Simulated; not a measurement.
# NaC (quartet): correlated methods under varied settings at distance C1–Na2 = 7.389 Å

Aim: run NaC (quartet) at one geometry under a spread of methods and options, and see what each costs and gives.

Method: the settings change from run to run; program: unnamed code, Gaussian basis.

55 further runs of the same task are left out: 42 for a known fault of the program, 10 that didn't finish, 3 set aside as unsound or not needed. Runs told in other sessions of the task aren't counted.

### Step 1. What is computed

The geometry derives from a PBE0/def2-TZVP stationary point (not a proven minimum). One bond is set to the value named and the two fragments are kept rigid.

2 atoms, charge 0, spin multiplicity 4.

Atoms are counted from 1 here; the program's logs count them from 0.

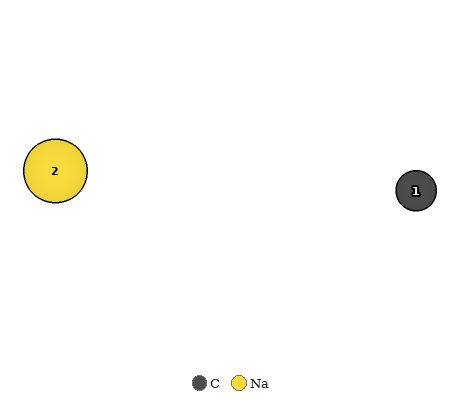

The geometry (carbon dark grey, sodium yellow); atoms are numbered from 1 in the order of the file.

### Step 2. BCCD on UHF/def2-SVP

The input, in.yaml:

```yaml
crystal:
  periodic: [false, false, false]
  atoms:
    - {symbol: C, position_ang: [0.000000, 0.000000, 0.000000]}
    - {symbol: Na, position_ang: [0.000000, 0.000000, 7.389000]}
basis:
  gaussian: {orbitals: def2-SVP}
magnetization: {spin_polarized: true, initial_magnetization: 3}
correlation: {method: bccd, electrons: outside_noble_gas}
```

Run with:

```sh
$ dft run in.yaml --threads 1 --pin off --events-out ev --progress --plain --max-ram 2393MiB
```

Standard output (excerpt; [...] marks lines left out):

```text
Functional definition: HF
  name "HF"
  cite "Fock, Z. Phys. 61, 126 (1930) doi:10.1007/BF01340294"
  parent pbe
[...]
279 factors; integrals over basis functions are off by at most 2.0e-4 eV
[...]
mean field -5426.98084253 eV, -199.4378674232 hartree, gradient 1.3e-10 eV, S^2 3.756621; 18 other end points of the search recorded, 0 dependent functions left out
determinant -5426.98084253 eV, -199.4378674232 hartree, with singles and doubles -5428.86351280 eV, -199.5070542795 hartree
determinant -5426.98075225 eV, -199.4378641055 hartree, with singles and doubles -5428.86316372 eV, -199.5070414512 hartree
determinant -5424.76954697 eV, -199.3566038104 hartree, with singles and doubles -5426.65311778 eV, -199.4258237609 hartree
determinant -5424.76598160 eV, -199.3564727855 hartree, with singles and doubles -5426.64856068 eV, -199.4256562905 hartree
determinant -5424.76490162 eV, -199.3564330967 hartree, with singles and doubles -5426.64709078 eV, -199.4256022726 hartree
determinant -5424.76230099 eV, -199.3563375253 hartree, with singles and doubles -5426.64593044 eV, -199.4255596310 hartree
determinant -5424.76209148 eV, -199.3563298260 hartree, with singles and doubles -5426.64445497 eV, -199.4255054086 hartree
determinant -5424.71359546 eV, -199.3545476301 hartree, with singles and doubles -5425.38177828 eV, -199.3791028960 hartree
determinant -5424.04119684 eV, -199.3298374367 hartree, with singles and doubles -5426.17031832 eV, -199.4080812079 hartree
determinant -5424.01359178 eV, -199.3288229695 hartree, with singles and doubles -5426.18128539 eV, -199.4084842403 hartree
determinant -5426.98084253 eV, -199.4378674232 hartree, with singles and doubles -5428.86340265 eV, -199.5070502318 hartree
determinant -5426.98075225 eV, -199.4378641055 hartree, with singles and doubles -5428.86333122 eV, -199.5070476065 hartree
6 core orbitals not correlated: weight in the atoms' cores, before any rotation towards them, 1.000 or more for the frozen orbitals, at most 0.000 for the correlated occupied ones
reference -5426.98084253 eV, -199.4378674232 hartree; 4, 1 occupied and 19, 22 virtual orbitals, 279 factors
second order -1.36333620 eV of doubles, -0.00000000 eV of singles
cycle   1  -1.88249336 eV  change    6.7e-5 eV  update   8.8e-4
[...]
cycle   6  -1.88225437 eV  change   -1.6e-6 eV  update   9.4e-7
Total energy: -5428.86309690 eV, -199.5070389953 hartree
```

Wall time 1.7 s (1 thread of Arm Neoverse V1, shared host).

From the report: ⟨S²⟩ of the determinant 3.757 (pure quartet: 3.75); correlation -1.8823 eV; largest double amplitude 0.13.

### Step 3. CCSD on UHF/STO-3G

The input, in.yaml:

```yaml
crystal:
  periodic: [false, false, false]
  atoms:
    - {symbol: C, position_ang: [0.000000, 0.000000, 0.000000]}
    - {symbol: Na, position_ang: [0.000000, 0.000000, 7.389000]}
basis:
  gaussian: {orbitals: STO-3G}
magnetization: {spin_polarized: true, initial_magnetization: 3}
hamiltonian: {pseudopotentials: {relativity: none}}
correlation: {method: ccsd, electrons: outside_noble_gas}
scf: {omitted_lower_state_checks: [cluster_reference]}
```

Launched as before.

Standard output (excerpt; [...] marks lines left out):

```text
Functional definition: HF
  name "HF"
  cite "Fock, Z. Phys. 61, 126 (1930) doi:10.1007/BF01340294"
  parent pbe
[...]
140 factors; integrals over basis functions are off by at most 4.6e-5 eV
[...]
mean field -5357.01900548 eV, -196.8668173334 hartree, gradient 1.3e-6 eV, S^2 3.750348; 7 other end points of the search recorded, 0 dependent functions left out
6 core orbitals not correlated: weight in the atoms' cores, before any rotation towards them, 1.000 or more for the frozen orbitals, at most 0.000 for the correlated occupied ones
reference -5357.01900548 eV, -196.8668173334 hartree; 4, 1 occupied and 4, 7 virtual orbitals, 140 factors
second order -0.26781867 eV of doubles, -0.00000000 eV of singles
cycle   1  -0.40693584 eV  change   -1.4e-1 eV  update   3.9e-2
[...]
cycle   9  -0.55047120 eV  change    4.0e-6 eV  update   9.8e-8
Total energy: -5357.56947668 eV, -196.8870467771 hartree
Checks for a lower state left out: cluster_reference
```

Run time: 0.36 s. Hardware: 1 thread of Arm Neoverse V1, shared host.

From the report: ⟨S²⟩ of the determinant 3.750 (pure quartet: 3.75); correlation -0.5505 eV; T1 0.000; largest double amplitude 0.15.

### Step 4. BCCD on UHF/def2-SVPD

The input, in.yaml:

```yaml
crystal:
  periodic: [false, false, false]
  atoms:
    - {symbol: C, position_ang: [0.000000, 0.000000, 0.000000]}
    - {symbol: Na, position_ang: [0.000000, 0.000000, 7.389000]}
basis:
  gaussian: {orbitals: def2-SVPD}
magnetization: {spin_polarized: true, initial_magnetization: 3}
correlation: {method: bccd, electrons: all}
```

Same command.

Standard output (excerpt; [...] marks lines left out):

```text
Functional definition: HF
  name "HF"
  cite "Fock, Z. Phys. 61, 126 (1930) doi:10.1007/BF01340294"
  parent pbe
[...]
361 factors; integrals over basis functions are off by at most 3.8e-4 eV
[...]
mean field -5427.01366522 eV, -199.4390736347 hartree, gradient 5.1e-6 eV, S^2 3.760218; 19 other end points of the search recorded, 0 dependent functions left out
determinant -5427.01366522 eV, -199.4390736347 hartree, with singles and doubles -5429.10501995 eV, -199.5159295036 hartree
determinant -5427.01322008 eV, -199.4390572764 hartree, with singles and doubles -5429.10409402 eV, -199.5158954763 hartree
determinant -5425.10457089 eV, -199.3689157122 hartree, with singles and doubles -5427.19864819 eV, -199.4458716335 hartree
determinant -5425.09862908 eV, -199.3686973547 hartree, with singles and doubles -5427.18393444 eV, -199.4453309134 hartree
[...]
determinant -5424.72713312 eV, -199.3550451301 hartree, with singles and doubles -5425.52291809 eV, -199.3842896884 hartree
determinant -5424.17131392 eV, -199.3346191511 hartree, with singles and doubles -5426.73656882 eV, -199.4288905301 hartree
determinant -5424.06505662 eV, -199.3307142676 hartree, with singles and doubles -5426.63659549 eV, -199.4252165778 hartree
determinant -5427.01366522 eV, -199.4390736347 hartree, with singles and doubles -5429.11003558 eV, -199.5161138248 hartree
determinant -5427.01322008 eV, -199.4390572764 hartree, with singles and doubles -5429.10922387 eV, -199.5160839947 hartree
reference -5427.01366522 eV, -199.4390736347 hartree; 10, 7 occupied and 28, 31 virtual orbitals, 361 factors
second order -1.53125542 eV of doubles, -0.00000000 eV of singles
cycle   1  -2.09586136 eV  change    5.1e-4 eV  update   6.4e-4
[...]
cycle   5  -2.09557178 eV  change    4.4e-7 eV  update   2.5e-6
Total energy: -5429.10923700 eV, -199.5160844772 hartree
```

Run time: 6 s. Hardware: 1 thread of Arm Neoverse V1, shared host.

From the report: ⟨S²⟩ of the determinant 3.760 (pure quartet: 3.75); correlation -2.0956 eV; largest double amplitude 0.13.

### Step 5. CCSD(T)/6-31G

Changes to in.yaml since step 4:

```diff
@@ -6,4 +6,6 @@
 basis:
-  gaussian: {orbitals: def2-SVPD}
+  gaussian: {orbitals: 6-31G}
 magnetization: {spin_polarized: true, initial_magnetization: 3}
-correlation: {method: bccd, electrons: all}
+hamiltonian: {xc: {name: r2SCAN}}
+correlation: {method: ccsd_t, electrons: all}
+output: {forces: true}
```

Launched as before.

Standard output (excerpt; [...] marks lines left out):

```text
Functional definition: r2SCAN
  name "r2SCAN"
  cite "Furness, Kaplan, Ning, Perdew & Sun, J. Phys. Chem. Lett. 11, 8208 (2020) doi:10.1021/acs.jpclett.0c02405"
  cite "Furness, Kaplan, Ning, Perdew & Sun, J. Phys. Chem. Lett. 11, 9248 (2020) doi:10.1021/acs.jpclett.0c03077"
  parent r2scan
[...]
259 factors; integrals over basis functions are off by at most 1.3e-4 eV
[...]
mean field -5443.79798532 eV, -200.0558860218 hartree, gradient 2.4e-10 eV, S^2 3.751741; 7 other end points of the search recorded, 0 dependent functions left out
reference -5428.35855907 eV, -199.4884975723 hartree; 10, 7 occupied and 12, 15 virtual orbitals, 259 factors
second order -0.87572591 eV of doubles, -0.61827837 eV of singles
cycle   1  -1.59424462 eV  change   -2.8e-1 eV  update   9.3e-2
[...]
cycle  31  -1.90978839 eV  change   4.8e-10 eV  update   1.6e-9
perturbative correction -0.00911472 eV, -0.0003349597 hartree
WARN: these amplitudes may be one of several solutions (largest doubles amplitude 0.11, level shift 1.43 eV)
[...]
Total energy: -5430.27746218 eV, -199.5590159610 hartree
Atom 0 at     0.000000     0.000000     0.000000 Å, force    -0.000000     0.000000     0.001434 eV/Å
Atom 1 at     0.000000     0.000000     7.389000 Å, force     0.000000     0.000000    -0.001434 eV/Å
Dipole moment:     0.000000     0.000000     0.006237 e Å
```

Wall time 27 s (1 thread of Arm Neoverse V1, shared host).

From the report: ⟨S²⟩ of the determinant 3.752 (pure quartet: 3.75); correlation -1.9189 eV; T1 0.080; largest double amplitude 0.11. The orbitals are Kohn-Sham ones, so correlation energy and T1 don't compare with those on Hartree-Fock orbitals. The report flags that the cluster equations may have other roots.

### Step 6. CCSD(T) on ROHF/pcseg-2

The input, in.yaml:

```yaml
crystal:
  periodic: [false, false, false]
  atoms:
    - {symbol: C, position_ang: [0.000000, 0.000000, 0.000000]}
    - {symbol: Na, position_ang: [0.000000, 0.000000, 7.389000]}
basis:
  gaussian: {orbitals: pcseg-2}
magnetization: {spin_polarized: false, initial_magnetization: 3}
correlation: {method: ccsd_t, electrons: valence}
```

The command is unchanged.

Standard output (excerpt; [...] marks lines left out):

```text
Functional definition: HF
  name "HF"
  cite "Fock, Z. Phys. 61, 126 (1930) doi:10.1007/BF01340294"
  parent pbe
[...]
340 factors; integrals over basis functions are off by at most 5.8e-4 eV
[...]
mean field -5429.53286473 eV, -199.5316525094 hartree, gradient 2.9e-6 eV, S^2 3.750000; 12 other end points of the search recorded, 0 dependent functions left out
[...]
determinant -5429.53286473 eV, -199.5316525094 hartree, with singles and doubles -5432.49321110 eV, -199.6404432318 hartree
determinant -5429.53267183 eV, -199.5316454203 hartree, with singles and doubles -5432.49304347 eV, -199.6404370716 hartree
determinant -5427.47627833 eV, -199.4560743530 hartree, with singles and doubles -5430.39650374 eV, -199.5633906574 hartree
determinant -5427.46468629 eV, -199.4556483535 hartree, with singles and doubles -5430.37833059 eV, -199.5627228064 hartree
[...]
determinant -5427.46090165 eV, -199.4555092703 hartree, with singles and doubles -5430.37525716 eV, -199.5626098600 hartree
determinant -5427.45960980 eV, -199.4554617958 hartree, with singles and doubles -5430.37375635 eV, -199.5625547063 hartree
determinant -5429.53286473 eV, -199.5316525094 hartree, with singles and doubles -5432.44380089 eV, -199.6386274401 hartree
determinant -5429.53267183 eV, -199.5316454203 hartree, with singles and doubles -5432.44359820 eV, -199.6386199912 hartree
[...]
2 core orbitals not correlated: weight in the atoms' cores, before any rotation towards them, 1.000 or more for the frozen orbitals, at most 0.000 for the correlated occupied ones
reference -5429.53286473 eV, -199.5316525094 hartree; 8, 5 occupied and 39, 42 virtual orbitals, 340 factors
second order -2.25253204 eV of doubles, -0.08588518 eV of singles
cycle   1  -2.91093590 eV  change    2.6e-7 eV  update   2.1e-6
perturbative correction -0.06405621 eV, -0.0023540224 hartree
Total energy: -5432.50785684 eV, -199.6409814529 hartree
```

It took 5.5 s on 1 thread of Arm Neoverse V1, shared host.

From the report: correlation -2.9750 eV; T1 0.011; largest double amplitude 0.09.

[end of part 1 of 2]
